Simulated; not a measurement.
# Charge states of V_Mg in MgO

A Mg vacancy (V_Mg) in MgO (Fm3̄m), in a supercell of 54 atoms, by r²SCAN. Formation energies are given with chemical potentials of the pure elements. For Mg this is the Mg-rich limit, where the defect costs the most; under O-rich conditions every energy is 5.91 eV lower. The solid line is the lowest formation energy, dotted lines continue each charge state, and the slope is the charge.

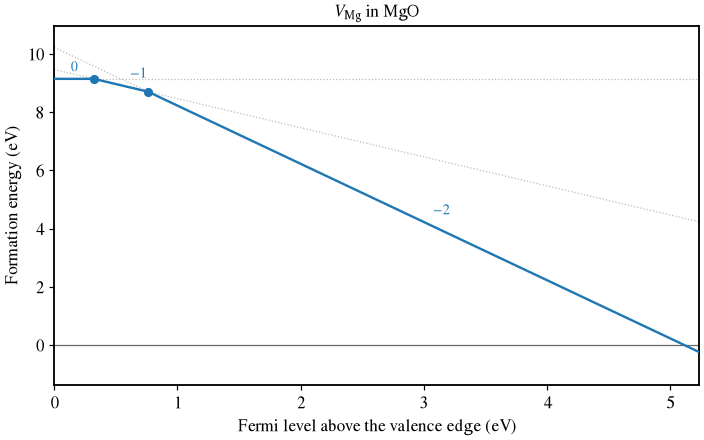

**Which charge state is the lowest with the Fermi level 4.2 eV above the valence edge, and what does the defect cost there?** −2, at 1.83 eV.

**Where is the level ε(0/−1)?** 0.32 eV above the valence edge, which is 4.91 eV below the conduction edge.

**Does it act as a donor or an acceptor when the Fermi level is in the middle of the gap?** As an acceptor: it is negatively charged.

Where a line runs below zero the crystal would take up the defect until the Fermi level has moved. Charge states from +1 to −2 were run. In charge state +1 carriers would sit in a band of the host, so it is left out. The corrections for finite cell size reach 1.62 eV. The gap is 5.23 eV in r²SCAN, as a rule still less than the measured one.

Unless a measurement is named, the values are calculated.

Wall times in the study that this comes from, which may hold more runs than are used here, all on 4 threads of Arm Neoverse V1, shared host:

| run | level | formula | atoms | charge | k-mesh | cutoff | runs | wall time |
| --- | --- | --- | --- | --- | --- | --- | --- | --- |
| relaxation of atoms | r2SCAN | Mg26O27 | 53 | -2 | 1×1×1 | 500 eV | 1 | 55 s |
| relaxation of atoms | r2SCAN, spin-polarised | Mg26O27 | 53 | -1 | 1×1×1 | 500 eV | 1 | 8.6 min |
| relaxation of atoms | r2SCAN | Mg26O27 | 53 | 0 | 1×1×1 | 500 eV | 1 | 1.9 min |
| relaxation of atoms | r2SCAN, spin-polarised | Mg26O27 | 53 | +1 | 1×1×1 | 500 eV | 1 | 6.8 min |
| relaxation of atoms | r2SCAN, spin-polarised | Mg26O27 | 53 | 0 | 1×1×1 | 500 eV | 1 | 4.8 min |
| SCF and bands | r2SCAN | MgO | 2 | 0 | 3×3×3 | 500 eV | 1 | 0.94 s |
| SCF, from a saved state | r2SCAN | Mg26O27 | 53 | -2 | 2×2×2 | 500 eV | 1 | 56 s |
| SCF, from a saved state | r2SCAN | Mg26O27 | 53 | 0 | 2×2×2 | 500 eV | 4 | 80 to 91 s each |
| SCF and fields at the nuclei, from a saved state | r2SCAN, spin-polarised | Mg26O27 | 53 | -1 | 2×2×2 | 500 eV | 1 | 3.1 min |
| SCF and fields at the nuclei, from a saved state | r2SCAN, spin-polarised | Mg26O27 | 53 | +1 | 2×2×2 | 500 eV | 1 | 3.5 min |
| SCF and fields at the nuclei, from a saved state | r2SCAN, spin-polarised | Mg26O27 | 53 | 0 | 2×2×2 | 500 eV | 1 | 3.7 min |
| SCF and bands | r2SCAN | MgO | 2 | 0 | 6×6×6 | 500 eV | 1 | 1.1 s |
| place-levels (post-processing) | r2SCAN | Mg26O27 | 53 | 0 | – | – | 1 | 0.53 s |

Each time is that of one step. Some steps read the files of earlier runs, which need not all be listed here.
